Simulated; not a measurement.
# Charge state −1 of Al_B in BP (F-43m), part 2 of 2

Wanted: the geometry of Al_B at charge −1 in BP (F-43m), and the states that it brings. We take a cell of 54 host atoms with 1 B taken out and 1 Al put in.

Plane-wave PAW DFT, r2SCAN; relaxation and single points of a defect supercell at fixed charge in a uniform background.

So far: Starting point; Relaxation, r2SCAN.

## 2. Relaxation, r2SCAN (continued)

Level of this step: plane-wave PAW DFT, r2SCAN; relaxation of all atoms of a defect supercell at fixed charge in a uniform background; PAW set soft_1.

Step by step:

| step | energy less that of the first step (eV) | largest force component (eV/Å) |
| --- | --- | --- |
| 1 | 0.0000 | 5.6808 |
| 2 | -3.9333 | 1.2043 |
| 3 | -4.4995 | 0.1064 |
| 4 | -4.5012 | 0.0867 |
| 5 | -4.5030 | 0.0137 |
| 6 | -4.5030 | 0.0137 |

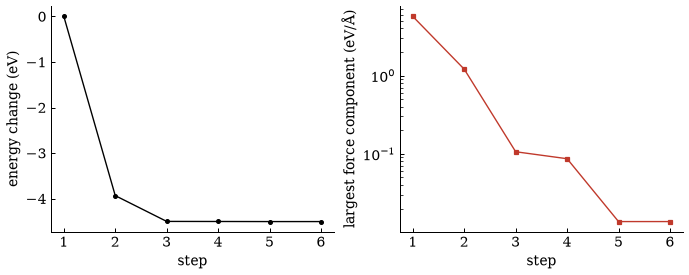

Energy and largest force along the relaxation.

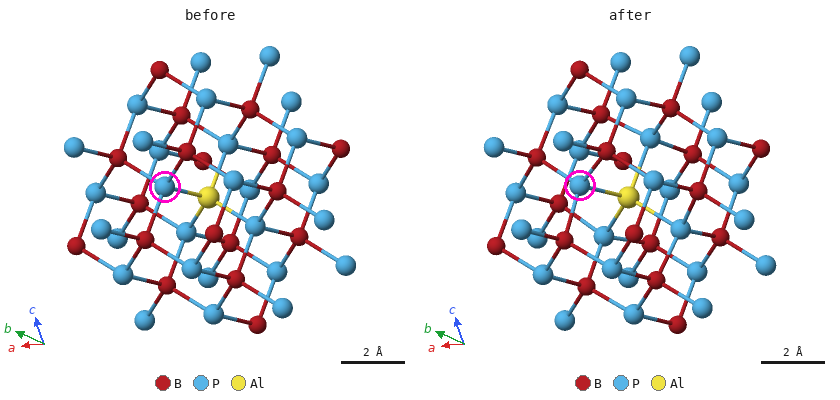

Before and after: the atoms that start within 5 Å of the centre. P28, which moves most, is ringed if it is among them.

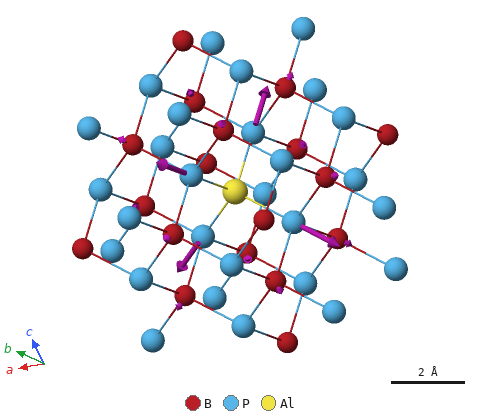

Displacements in the relaxation from the typed sites near the centre, exaggerated, the mean shift taken out; the longest in the cell stands for 0.22 Å.

The atoms that moved most (Å, from the sites as typed, ahead of the random displacement, the mean shift of all atoms taken out):

| atom | dx | dy | dz | length |
| --- | --- | --- | --- | --- |
| P28 | 0.127 | -0.128 | 0.128 | 0.221 |
| P40 | -0.128 | 0.128 | 0.127 | 0.221 |
| P24 | 0.127 | 0.127 | -0.128 | 0.221 |
| P22 | -0.127 | -0.127 | -0.127 | 0.220 |
| B11 | 0.000 | 0.029 | 0.029 | 0.042 |
| B43 | 0.029 | 0.029 | 0.000 | 0.041 |
| B53 | 0.029 | 0.001 | 0.029 | 0.041 |
| B25 | 0.030 | 0.001 | -0.028 | 0.040 |

The largest force component ends at 0.0137 eV/Å, within the tolerance of 0.02 eV/Å. The energy fell by 4.50 eV, counted from the randomly displaced start.

Neighbours of Al47 at the end:

| atom | distance (Å) |
| --- | --- |
| P28 | 2.184 |
| P24 | 2.184 |
| P40 | 2.184 |
| P22 | 2.188 |
| B53 | 3.246 |
| B43 | 3.247 |
| B11 | 3.247 |
| B37 | 3.247 |
| B9 | 3.247 |
| B35 | 3.248 |
| B51 | 3.248 |
| B5 | 3.248 |
| B25 | 3.248 |
| B45 | 3.248 |
| B29 | 3.248 |
| B41 | 3.249 |

## 3. Levels and charges at this geometry

This run also reports how far each state near the gap is spread, and the spin density at the nuclei.

The input, qm1_M1.point/input.yaml:

```yaml
crystal:
  checkpoint: "../qm1_M1.relax.run"
  host: checkpoint
total_charge: -1
basis:
  ecutwfc: 500
  xc_grid: 2
hamiltonian:
  xc: r2scan
  pseudopotentials: { kind: paw, paw: { folder: soft_1 } }
kpoints:
  mp_grid: { grid: [2, 2, 2], shift: [0.5, 0.5, 0.5] }
magnetization:
  spin_polarized: true
  initial_magnetization: 1
  spin_locking: { lock_magnetization: hard }
scf:
  occupations: { method: fixed }
  max_iter: 100
output:
  forces: true
  eigenvalues: true
  charged_corrections:
    epsilon: 9.31
    static_epsilon: 9.42
    defect_position: [0.666667, 0.333333, 0.666667]
  eigenstates: { localisation: true }
  populations: true
  efg: {}
  band_densities: [{ bands: [v1, v1] }, { bands: [c1, c1] }]
  write_density: true
  write_potential: true
  volumetric_format: npy
  elf: true
checkpoint:
  read: "../qm1_M1.relax.run"
  write: "../qm1_M1.point.run"
  compress: false
  write_wavefunctions: false
  write_every: 100000
```

Launch:

```bash
dft run input.yaml --threads 4 --pin off --max-ram 7536MiB --backend cpu --events-out ev --progress --plain --runs-dir out
```

Numbers of over 12 decimals in the logs are rounded to 6 here.

What it wrote:

```text
[...]
crystal.checkpoint: the structure is that of <dir>, a `relax` run, at its step 6: its result, under r2scan at a charge of -1 e; 54 atoms read, 0 with a starting moment; crystal.structure_sha256 for this input is
[...]
Crystal: 54 atoms, lattice volume = 630.129 Å³
Basis set: ecut = 500 eV, 16049 PW (Γ), exchange–correlation on 144×144×144 points (8 copies of the dense FFT grid, shifted against one another)
Bands: 163, of which v1, the nominal top of the filled ones, is band 109 counted from 1 (108 counted from 0)
Symmetry: 1 space group operations
[...]
k-points: 4 of 8 (time reversal used)
[...]
Stability of the state it starts from, as read at its close in the collinear treatment: not read, because the mixer in use, unlike msr1, does not test its closes by its own steps (another_mixer); its run was given moments
Starting moments: Σ|m| = 1 μB on 54 of 54 sites; this step starts from the density that it was given
[...]
SCF iter   1: F=—  HF=-25121.097197 eV  |F-HF|=—  |Δ(HF+E_count)|=         —  Δρ=9.52e-7 (↑9.51e-7 ↓9.52e-7)  dr2=1.91e-8  dr2_τ=7.60e-11  dr2_m=2.49e-12  M=1.000 μB ∫|m|=1.012 μB  β_m=1.20  ethr=2.79e-11  ⟨swp⟩=3.2  Hψ=3068  notcnv=0
[...]
SCF iter   2: F=-25121.097197 eV  HF=-25121.097197 eV  |F-HF|=4.38e-9  |Δ(HF+E_count)|=   3.35e-9  Δρ=7.24e-7 (↑7.24e-7 ↓7.24e-7)  dr2=1.08e-8  dr2_τ=4.34e-11  dr2_m=3.27e-13  M=1.000 μB ∫|m|=1.012 μB  ethr=8.78e-12  ⟨swp⟩=8.0  Hψ=5862  notcnv=0
SCF 1 converged in 2 iterations: F = -25121.097197 eV  dr2 = 1.08e-8
[...]
this state was not tested for a lower state beside it, because the mixer in use, unlike msr1, does not test its closes by its own steps (another_mixer; see scf.mixing.algorithm and scf.lower_state_search)
SCF converged after 2 iterations
Magnetization: 1.0000 μB (109.0000 up, 108.0000 down)
Absolute magnetization: 1.0129 μB (∫|ρ↑−ρ↓|, with the PAW one-centre terms)
[...]
Per-site moments (μB) at R_I (Å): [(0.0057121, 0.808392), (0.00483609, 0.793635), (0.00604297, 0.808834), [... 51 left out ...]
Free energy (F): -25121.097197 eV
[...]
Internal energy: -25121.097197 eV  (E = F + TS)
E sigma→0 (E₀):  -25121.097197 eV
Fermi energy:    11.049214 (↑ 11.058118, ↓ 9.238037) eV
[...]
--- Forces (eV/Å), atoms counted from 1 ---
  atom   1  B      0.00106476     0.00090418    -0.00097287
  atom   2  P     -0.00211521     0.00613186     0.00253984
  [... 19 atoms left out ...]
  atom  22  P      0.01371307     0.00519031     0.00811513
  [... 1 atom left out ...]
  atom  24  P      0.00214199     0.00069491     0.00675456
  atom  25  B     -0.00198433     0.00101853    -0.00071094
  [... 2 atoms left out ...]
  atom  28  P      0.00449998     0.00857891    -0.00145204
  atom  29  B     -0.00155389     0.00047557    -0.00110797
  [... 7 atoms left out ...]
  atom  37  B      0.00530296     0.00390591    -0.00592066
  [... 2 atoms left out ...]
  atom  40  P      0.00662532    -0.00604562     0.00272037
  atom  41  B      0.00043567     0.00640449    -0.00315018
  [... 1 atom left out ...]
  atom  43  B     -0.00199200    -0.00011617    -0.00106287
  [... 3 atoms left out ...]
  atom  47  Al    -0.00805132    -0.00609666    -0.00720773
  [... 7 atoms left out ...]
  max |Σ_I F_I| component: 2.27e-3 eV/Å
--- PAW observables at the nuclei: V_zz in 10²¹ V/m², potentials from the cell's mean, atoms counted from 1 ---
  [... 42 lines on atoms farther from the defect left out ...]
  atom  22  P  V_zz =    -5.496995   η = 0.0017   by run symmetry: allowed
            electrostatic potential = -1496.185795 V   contact ρ = 16083.532458 e/Å³   contact ρ_s (e/Å³): all electrons +0.206685, valence +0.203325
  [... 2 lines on atoms farther from the defect left out ...]
  atom  24  P  V_zz =    -5.831615   η = 0.0328   by run symmetry: allowed
[...]
atom  25  B  V_zz =    -0.239364   η = 0.2803   by run symmetry: allowed
[...]
atom  28  P  V_zz =    -5.830111   η = 0.0333   by run symmetry: allowed
[...]
atom  29  B  V_zz =    -0.174315   η = 0.1518   by run symmetry: allowed
[...]
atom  37  B  V_zz =    -0.237691   η = 0.2805   by run symmetry: allowed
[...]
atom  40  P  V_zz =    -5.829125   η = 0.0312   by run symmetry: allowed
[...]
atom  41  B  V_zz =    -0.175677   η = 0.1614   by run symmetry: allowed
[...]
atom  43  B  V_zz =    -0.212982   η = 0.1620   by run symmetry: allowed
[...]
atom  47  Al V_zz =    +0.051525   η = 0.0531   by run symmetry: allowed
[...]
--- Charged-cell corrections in eV (Makov–Payne, q = -1.000 e, ε = 9.310 of the electrons, 9.420 with the ions) ---
[...]
E_corr1          = +0.260537  (monopole, q²α_M/2εL)
  F Makov-Payne    = n/a  (the rows are of the electrons' constant alone; dft place-levels tells what screens the charge)
[...]
--- Band table (eV; the first three rows and the last of 8) ---
[...]
[... further k-points left out ...]
--- Löwdin populations: 54 sites ---
  site symbol       q [e]    m [muB]
     0      B      3.6531     0.0163
     1      P      4.2867     0.0154
  [... 19 atoms left out ...]
    21      P      4.5812     0.0121
  [... 1 atom left out ...]
    23      P      4.5829     0.0077
    24      B      3.6592     0.0129
  [... 2 atoms left out ...]
    27      P      4.5828     0.0077
    28      B      3.6617     0.0184
  [... 7 atoms left out ...]
    36      B      3.6592     0.0129
  [... 2 atoms left out ...]
    39      P      4.5828     0.0078
    40      B      3.6618     0.0184
  [... 1 atom left out ...]
    42      B      3.6612     0.0168
  [... 3 atoms left out ...]
    46     Al      2.6327     0.0300
  [... 7 atoms left out ...]
  spilling = 0.009024 (of n_electrons = 217.000000)
--- Band densities, each state counted as filled ---
  window                                       electrons  max residual (eV)  cut levels
  bands: [v1, v1]                    1.000000 + 1.000000             1.3e-5           0
  bands: [c1, c1]                    1.000000 + 1.000000             1.6e-5           2
```

It took 49 s on 4 threads of Arm Neoverse V2, shared host; peak memory 3 GiB.

States next to the filling edge at the first k-point, on the run's own zero (eigenstates.tsv). The participation number counts the atoms that a state is spread over, of 54; bands count from 0.

| spin | band | energy (eV) | occupation | participation | largest share on | share |
| --- | --- | --- | --- | --- | --- | --- |
| down | 102 | 7.906 | 1.00 | 42.7 | P46 | 0.04 |
| down | 103 | 8.355 | 1.00 | 34.7 | P28 | 0.09 |
| down | 104 | 8.356 | 1.00 | 34.7 | P24 | 0.08 |
| down | 105 | 8.529 | 1.00 | 30.6 | P22 | 0.10 |
| down | 106 | 9.238 | 1.00 | 38.8 | P28 | 0.07 |
| down | 107 | 9.238 | 1.00 | 38.8 | P24 | 0.07 |
| down | 108 | 11.126 | 0.00 | 53.5 | B21 | 0.02 |
| down | 109 | 11.160 | 0.00 | 53.3 | P44 | 0.02 |
| down | 110 | 11.160 | 0.00 | 53.3 | P12 | 0.02 |
| down | 111 | 11.454 | 0.00 | 50.9 | P52 | 0.03 |
| down | 112 | 11.455 | 0.00 | 50.9 | P46 | 0.03 |
| up | 103 | 8.339 | 1.00 | 34.8 | P28 | 0.09 |
| up | 104 | 8.339 | 1.00 | 34.8 | P24 | 0.07 |
| up | 105 | 8.502 | 1.00 | 30.8 | P22 | 0.10 |
| up | 106 | 9.222 | 1.00 | 39.0 | P28 | 0.07 |
| up | 107 | 9.223 | 1.00 | 39.0 | P24 | 0.07 |
| up | 108 | 11.058 | 1.00 | 53.4 | B21 | 0.02 |
| up | 109 | 11.116 | 0.00 | 53.2 | P44 | 0.02 |
| up | 110 | 11.117 | 0.00 | 53.2 | P12 | 0.02 |
| up | 111 | 11.411 | 0.00 | 50.8 | P30 | 0.03 |
| up | 112 | 11.411 | 0.00 | 50.8 | P46 | 0.03 |
| up | 113 | 11.496 | 0.00 | 46.2 | P48 | 0.03 |

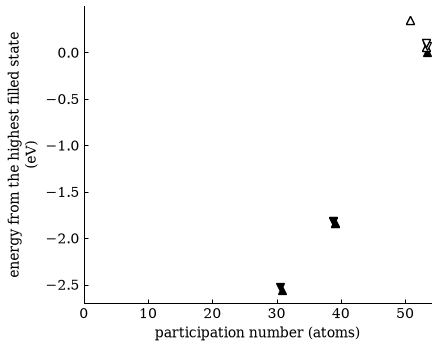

States next to the filling edge at the first k-point: energy against spread. Filled marks are occupied, open marks empty; triangles up and down are the spins.

Löwdin populations of the atoms near the centre, and their excess over far atoms of the same element, which can also hold differences between inequivalent host sites (the log counts sites from 0):

| atom | distance from the centre (Å) | electrons | excess |
| --- | --- | --- | --- |
| Al47 | 0.00 | 2.633 | - |
| P24 | 2.18 | 4.583 | 0.282 |
| P28 | 2.19 | 4.583 | 0.282 |
| P22 | 2.19 | 4.581 | 0.280 |
| P40 | 2.19 | 4.583 | 0.282 |
| B37 | 3.24 | 3.659 | 0.007 |
| B25 | 3.24 | 3.659 | 0.007 |
| B43 | 3.25 | 3.661 | 0.009 |

The atoms' spheres hold 0.28 of the 1 μB, none over 0.01 μB.

Isotropic hyperfine couplings from the contact spin densities (Fermi contact term with core polarisation, no dipolar part), the largest:

| atom | isotope | distance from the centre (Å) | contact spin density (e/Å³) | A (MHz) |
| --- | --- | --- | --- | --- |
| P14 | 31P | 5.89 | 0.266 | 71.3 |
| Al47 | 27Al | 0.00 | 0.374 | 64.5 |
| P48 | 31P | 5.89 | 0.208 | 55.7 |
| P22 | 31P | 2.19 | 0.207 | 55.5 |
| P42 | 31P | 3.76 | 0.177 | 47.6 |
| P46 | 31P | 3.76 | 0.175 | 47.0 |
| P30 | 31P | 3.76 | 0.175 | 46.9 |
| P34 | 31P | 4.94 | 0.170 | 45.6 |
| P20 | 31P | 4.94 | 0.168 | 45.0 |
| P4 | 31P | 4.94 | 0.167 | 44.9 |

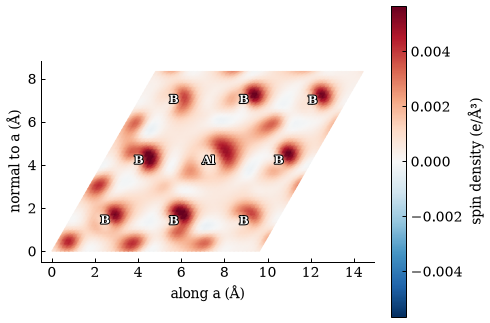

Spin density in the ac plane at fractional y = 0.333, through the centre, with atoms of B and Al within 0.45 Å of it.

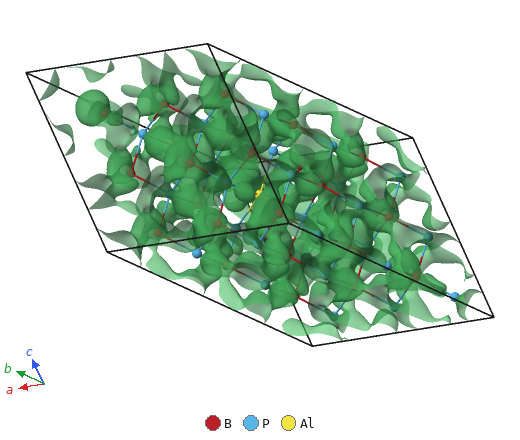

Surface of spin density = 0.0023 e/Å³, which holds about 50 % of the integral of its size.

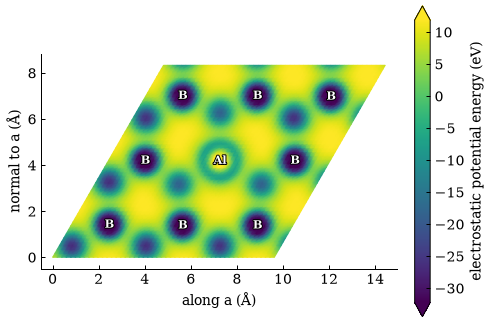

Electrostatic potential energy in the ac plane at fractional y = 0.333, through the centre, with atoms of B and Al within 0.45 Å of it. With pseudopotentials it is smooth inside the atoms' cores, unlike the true potential.

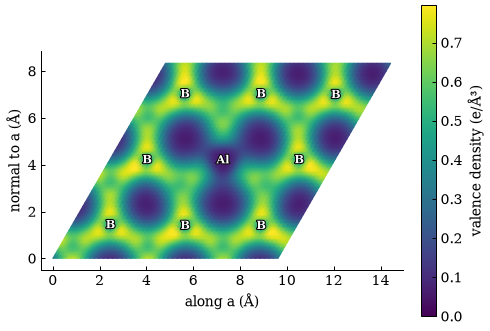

Valence density in the ac plane at fractional y = 0.333, through the centre, with atoms of B and Al within 0.45 Å of it. It is the smooth field of the valence electrons, not physical close to the nuclei.

From the caveats of place-levels on the r2SCAN run of this state at a 2×2×2 shifted mesh, each cut to its opening words:

- charge −1 (1 μB): it parts from the run at its places by a charge that spreads by about 3.6 Å along one vector (1.4 Å or more is wide), by its potential at epsilon 9.31, taken [...]
- charge −1 (1 μB): a band-filling correction moves a carrier to the host's band edge, which changes its energy by -0.418 eV
- charge −1 (1 μB): its alignment with the host at atomic sites is doubtful: the mean over the far sites moves by +0.0632 eV from their farther parts to their nearer, more than [...]
- charge −1 (1 μB): flagged: stability check not made

## 4. What came out

| Quantity | Value |
| --- | --- |
| charge | −1 |
| total moment | 1.00 μB, locked in the input |
| energy gained in the first finished relaxation of this state as set up | 4.50 eV, from the randomly displaced start |
| largest displacement from the ideal sites | 0.22 Å |
| neighbours of Al47 | P 2.18, P 2.18, P 2.18, P 2.19, B 3.25, B 3.25, B 3.25, B 3.25, B 3.25, B 3.25, B 3.25, B 3.25, B 3.25, B 3.25 Å |
| move of Al47 off its site | 0.00 Å |
| states at the filling edge | highest filled above lowest empty |

**Reading.** At charge −1 the cell relaxes by 4.50 eV from its start (a figure that depends in part on that start) in its first finished relaxation; after the last one (r2SCAN) atoms stand up to 0.22 Å from the ideal sites. place-levels (r2SCAN) holds charge −1 at 1 μB, and puts (0/−1) at 1.44 eV (with band filling) above the valence top, with a gap of 1.41 eV. The energy fell by 4.503 eV from the randomly displaced start; against the sites as typed, P28 ends farthest off, by 0.22 Å, once the mean shift is taken out. Against a neutral run at the same places, place-levels reads the difference in charge as wide (3.60 Å where it is widest against the cell, wide from 1.36 Å); the carrier so read can be that of either run. Under r2SCAN at a 2×2×2 shifted mesh, the highest filled level lies above the lowest empty one, over k-points or spin channels, which fixed occupations don't describe. Under r2SCAN at a 2×2×2 shifted mesh, the place-levels run that reads this state adds a band-filling term of -0.42 eV, which it does where it finds carriers beyond a band edge of the host. Under r2SCAN the spin or a carrier reads as spread out; as far as it is, those hyperfine couplings shrink as the cell grows and aren't those of a centre alone. Keep in mind: r2SCAN makes the gap too small and tends to spread out bound carriers.

[Logs are printed without paths, hosts, clocks, repeated set-up lines and the standing remarks that a program may print on its own settings, such as how far it seeks lower states.]

[Hosts, paths, dates, database ids (printed as entryN), source tags and the programs' standing remarks are cut or masked in the printed files.]

[A defect's name tells the site on which it was built; relaxed atoms can leave that site.]

[For some hosts the program warned that the k-mesh of the response run may be too coarse for force constants and the static dielectric constant; such warnings are not shown here.]
